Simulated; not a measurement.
# Charge states of F_i in ZnO

An F interstitial, placed in a void of the lattice (F_i) in ZnO (P6₃mc), in a supercell of 72 atoms. The energies are r²SCAN results of an electronic-structure code. Formation energies are given with chemical potentials of the pure elements. The solid line is the lowest formation energy, dotted lines continue each charge state, and the slope is the charge.

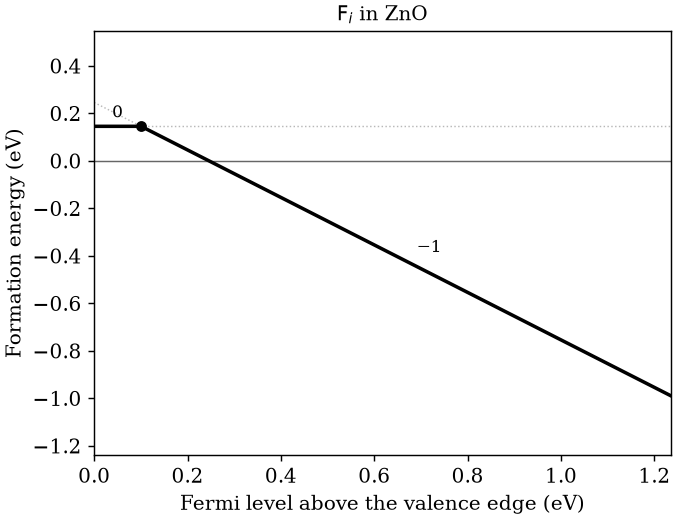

As the Fermi level rises through the gap, the lowest state goes 0 → −1. The transition level is ε(0/−1) = 0.10 eV above the valence edge. ε(0/−1) lies so close to a band edge that a cell of 72 atoms can't tell it from a shallow level. The formation energy is negative above about 0.2 eV; the crystal would take up the defect until the Fermi level leaves that range.

Charge states from 0 to −1 were run. Only this site was run; in some charge states another one may be lower. The corrections for finite cell size reach 0.11 eV. The gap is 1.23 eV in r²SCAN, as a rule still less than the measured one. F is taken from the pure element. If one of its compounds is more stable under these conditions, the defect costs more, by the same amount in every charge state.

Values given without a source come from calculations.

Wall times in the study that this comes from, which may hold more runs than are used here, all on 4 threads of Arm Neoverse V2, shared host:

| run | level | formula | atoms | charge | k-mesh | cutoff | wall time |
| --- | --- | --- | --- | --- | --- | --- | --- |
| relaxation of atoms | r2SCAN | Zn36O36F | 73 | -1 | 1×1×1 | 500 eV | 3.3 min |
| relaxation of atoms | r2SCAN, spin-polarised | Zn36O36F | 73 | 0 | 1×1×1 | 500 eV | 10 min |
| relaxation of atoms and bands | r2SCAN | ZnO | 4 | 0 | 3×3×2 | 500 eV | 6.2 s |
| SCF, from a saved state | r2SCAN | Zn36O36F | 73 | -1 | 2×2×2 | 500 eV | 3.1 min |
| SCF, from a saved state | r2SCAN, spin-polarised | Zn36O36F | 73 | 0 | 2×2×2 | 500 eV | 8.4 min |
| SCF and fields at the nuclei, from a saved state | r2SCAN, spin-polarised | Zn36O36F | 73 | 0 | 2×2×2 | 500 eV | 8 min |
| SCF and bands | r2SCAN | ZnO | 4 | 0 | 6×6×4 | 500 eV | 4.8 s |
| place-levels (post-processing) | r2SCAN | Zn36O36F | 73 | 0 | – | – | 0.2 s |

Each time is that of one step. Some steps read the files of earlier runs, which need not all be listed here.
